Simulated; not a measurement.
# BNH2 (triplet): one geometry, many settings at a displaced geometry (v2)

Aim: run BNH2 (triplet) at one geometry under a spread of methods and options, and see what each costs and gives.

Program: an electronic-structure code, Gaussian basis. Level of theory: the settings change from run to run. These are calculated values, not measurements.

24 further runs of the same task are left out: 3 for a known fault of the program, 11 that didn't finish, 10 set aside as unsound or not needed. Runs told in other sessions of the task aren't counted.

## Step 1: The system

The geometry is a PBE0/def2-TZVP stationary point (not a proven minimum) with its atoms shifted at random (size 0.100 Å).

4 atoms, charge 0, spin multiplicity 3.

Atoms are counted from 1 here; the program's logs count them from 0.

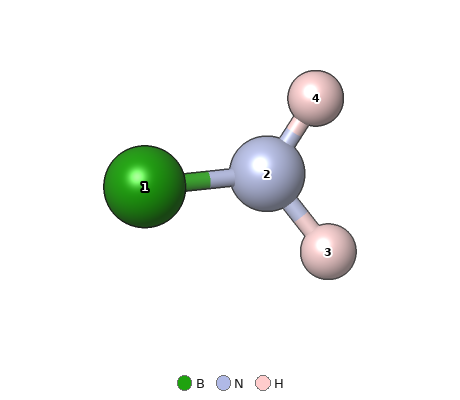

The structure; boron green, nitrogen light blue, hydrogen pink; atoms are numbered from 1 in the order of the file.

Coordinates:

```xyz
4
BH2N
B     0.0896   -0.0005    0.8519
N    -0.0753    0.0079   -0.5040
H     0.0013   -0.8655   -1.0756
H     0.0844    0.7611   -1.0574
```

## Step 2: CCSD on UHF/cc-pVDZ

in.yaml

```yaml
crystal:
  periodic: [false, false, false]
  atoms:
    - {symbol: B, position_ang: [0.089570, -0.000488, 0.851856]}
    - {symbol: N, position_ang: [-0.075304, 0.007886, -0.504007]}
    - {symbol: H, position_ang: [0.001316, -0.865488, -1.075610]}
    - {symbol: H, position_ang: [0.084425, 0.761142, -1.057396]}
basis:
  gaussian: {orbitals: cc-pVDZ, point_charges: [{charge: -1.00, position_ang: [3.248, 0.674, 0.799]}]}
magnetization: {spin_polarized: true, initial_magnetization: 2}
correlation: {method: ccsd, electrons: valence}
scf: {lower_state_search: off}
output: {forces: true}
```

On the command line:

```sh
> dft run in.yaml --threads 1 --pin off --events-out ev --progress --plain --max-ram 2393MiB
```

Standard output (excerpt; [...] marks lines left out):

```text
Functional definition: HF
  name "HF"
  cite "Fock, Z. Phys. 61, 126 (1930) doi:10.1007/BF01340294"
  parent pbe
[...]
354 factors; integrals over basis functions are off by at most 1.3e-3 eV
[...]
mean field -2182.52328419 eV, -80.2062513265 hartree, gradient 5.1e-6 eV, S^2 2.014273; 0 other end points of the search recorded, 0 dependent functions left out
2 core orbitals not correlated: weight in the atoms' cores, before any rotation towards them, 1.000 or more for the frozen orbitals, at most 0.000 for the correlated occupied ones
reference -2182.52328419 eV, -80.2062513265 hartree; 6, 4 occupied and 30, 32 virtual orbitals, 354 factors
second order -5.69371112 eV of doubles, -0.00000000 eV of singles
cycle   1  -5.97965639 eV  change   -2.9e-1 eV  update   5.5e-2
[...]
cycle  15  -6.19050199 eV  change   -7.7e-7 eV  update   5.2e-7
[...]
Total energy: -2188.71378618 eV, -80.4337480786 hartree
Atom 0 at     0.089570    -0.000488     0.851856 Å, force     0.153730     0.122664     1.158705 eV/Å
Atom 1 at    -0.075304     0.007886    -0.504007 Å, force    -0.637202    -4.157455     0.388760 eV/Å
Atom 2 at     0.001316    -0.865488    -1.075610 Å, force    -0.038769     0.733430     0.619369 eV/Å
Atom 3 at     0.084425     0.761142    -1.057396 Å, force     0.659908     3.353768    -2.101603 eV/Å
Dipole moment:     0.230173     0.021319    -0.376438 e Å
Checks for a lower state left out: starts, cluster_reference, orbital_swaps, neighbouring_geometries, increment
```

It took 1.5 s on 1 thread of Arm Neoverse V1, shared host.

From the report: ⟨S²⟩ of the determinant 2.014 (pure triplet: 2.00); correlation -6.1905 eV; T1 0.017; largest double amplitude 0.05.

## Step 3: CCSDT(Q)/B on ROHF/6-31G*

in.yaml

```yaml
crystal:
  periodic: [false, false, false]
  atoms:
    - {symbol: B, position_ang: [0.089570, -0.000488, 0.851856]}
    - {symbol: N, position_ang: [-0.075304, 0.007886, -0.504007]}
    - {symbol: H, position_ang: [0.001316, -0.865488, -1.075610]}
    - {symbol: H, position_ang: [0.084425, 0.761142, -1.057396]}
basis:
  gaussian: {orbitals: "6-31G*"}
magnetization: {spin_polarized: false, initial_magnetization: 2}
hamiltonian: {pseudopotentials: {relativity: scalar}}
correlation: {method: ccsdt_q_b, electrons: outside_noble_gas}
accuracy: high
```

Same command.

Standard output (excerpt; [...] marks lines left out):

```text
Functional definition: HF
  name "HF"
  cite "Fock, Z. Phys. 61, 126 (1930) doi:10.1007/BF01340294"
  parent pbe
[...]
698 factors; integrals over basis functions are off by at most 3.3e-9 eV
[...]
mean field -2182.87379120 eV, -80.2191322214 hartree, gradient 1.0e-8 eV, S^2 2.000000; 3 other end points of the search recorded, 0 dependent functions left out
determinant -2182.87379120 eV, -80.2191322214 hartree, with singles and doubles -2188.87020573 eV, -80.4394963909 hartree
determinant -2181.30058502 eV, -80.1613179609 hartree, with singles and doubles -2187.10198537 eV, -80.3745154915 hartree
2 core orbitals not correlated: weight in the atoms' cores, before any rotation towards them, 1.000 or more for the frozen orbitals, at most 0.000 for the correlated occupied ones
reference -2182.87379120 eV, -80.2191322214 hartree; 6, 4 occupied and 26, 28 virtual orbitals, 698 factors
second order -5.46602788 eV of doubles, -0.02961604 eV of singles
cycle   1  -5.76750397 eV  change   -2.7e-1 eV  update   6.6e-2
[...]
cycle  30  -6.15853114 eV  change  -6.2e-10 eV  update  7.9e-10
perturbative correction -0.01300285 eV, -0.0004778461 hartree
Total energy: -2189.04532519 eV, -80.4459319125 hartree
Relativity: scalar
```

Run time: 25 s. Hardware: 1 thread of Arm Neoverse V1, shared host; peak memory 0.34 GiB.

From the report: correlation -6.1715 eV; T1 0.025; largest double amplitude 0.06.

## Step 4: CCSDT on UHF/cc-pVDZ

in.yaml

```yaml
crystal:
  periodic: [false, false, false]
  atoms:
    - {symbol: B, position_ang: [0.089570, -0.000488, 0.851856]}
    - {symbol: N, position_ang: [-0.075304, 0.007886, -0.504007]}
    - {symbol: H, position_ang: [0.001316, -0.865488, -1.075610]}
    - {symbol: H, position_ang: [0.084425, 0.761142, -1.057396]}
basis:
  gaussian: {orbitals: cc-pVDZ}
magnetization: {spin_polarized: true, initial_magnetization: 2}
correlation: {method: ccsdt, electrons: outside_noble_gas}
scf: {lower_state_search: light}
output: {forces: true}
```

Launched as before.

Standard output (excerpt; [...] marks lines left out):

```text
Functional definition: HF
  name "HF"
  cite "Fock, Z. Phys. 61, 126 (1930) doi:10.1007/BF01340294"
  parent pbe
[...]
718 factors; integrals over basis functions are off by at most 2.4e-7 eV
[...]
mean field -2182.40875169 eV, -80.2020423348 hartree, gradient 1.1e-6 eV, S^2 2.020333; 1 other end points of the search recorded, 0 dependent functions left out
determinant -2182.40875169 eV, -80.2020423348 hartree, with singles and doubles -2188.63285865 eV, -80.4307740468 hartree
determinant -2180.78076539 eV, -80.1422149418 hartree, with singles and doubles -2186.82707052 eV, -80.3644125569 hartree
2 core orbitals not correlated: weight in the atoms' cores, before any rotation towards them, 1.000 or more for the frozen orbitals, at most 0.000 for the correlated occupied ones
reference -2182.40875169 eV, -80.2020423348 hartree; 6, 4 occupied and 30, 32 virtual orbitals, 718 factors
second order -5.72602726 eV of doubles, -0.00000000 eV of singles
cycle   1  -6.00621699 eV  change   -2.8e-1 eV  update   6.5e-2
[...]
cycle  18  -6.41337984 eV  change   -2.0e-7 eV  update   8.4e-7
[...]
Total energy: -2188.82213153 eV, -80.4377296966 hartree
Atom 0 at     0.089570    -0.000488     0.851856 Å, force    -0.041315     0.049860     1.151120 eV/Å
Atom 1 at    -0.075304     0.007886    -0.504007 Å, force    -0.097763    -4.123797     0.542425 eV/Å
Atom 2 at     0.001316    -0.865488    -1.075610 Å, force    -0.309339     0.609543     0.561073 eV/Å
Atom 3 at     0.084425     0.761142    -1.057396 Å, force     0.448418     3.464395    -2.254619 eV/Å
Dipole moment:     0.050845    -0.018085    -0.462984 e Å
```

Run time: 75 s. Hardware: 1 thread of Arm Neoverse V1, shared host; peak memory 0.84 GiB.

From the report: ⟨S²⟩ of the determinant 2.020 (pure triplet: 2.00); correlation -6.4134 eV; T1 0.018; largest double amplitude 0.06.

## Step 5: All runs side by side

Where basis and cores are those of an earlier UCCSDT(Q)/cc-pVDZ run (-2188.8363 eV), and the records show the same count of frozen orbitals and kind of state, the miss against it is given; a blank cell means that this couldn't be shown.

```tsv
level	correlated	functions	energy (eV)	from UCCSDT(Q) (meV)	time
CCSD on UHF/cc-pVDZ (beside a point charge)	valence	38	-2188.7138		1.5 s
CCSDT(Q)/B on ROHF/6-31G* (relativity set)	outside noble gas	34	-2189.0453		25 s
CCSDT on UHF/cc-pVDZ	outside noble gas	38	-2188.8221	14.1	75 s
```

## Step 6: Summary of results

```
quantity                                               value
    runs                                                   3
quickest  CCSD on UHF/cc-pVDZ (beside a point charge), 1.5 s
 slowest                          CCSDT on UHF/cc-pVDZ, 75 s
```

In words: Total energies in different bases, with other cores or another treatment of relativity can't be set against each other. CCSDT on UHF/cc-pVDZ took 50 times as long as CCSD on UHF/cc-pVDZ (beside a point charge); the jobs differ in more than the method.
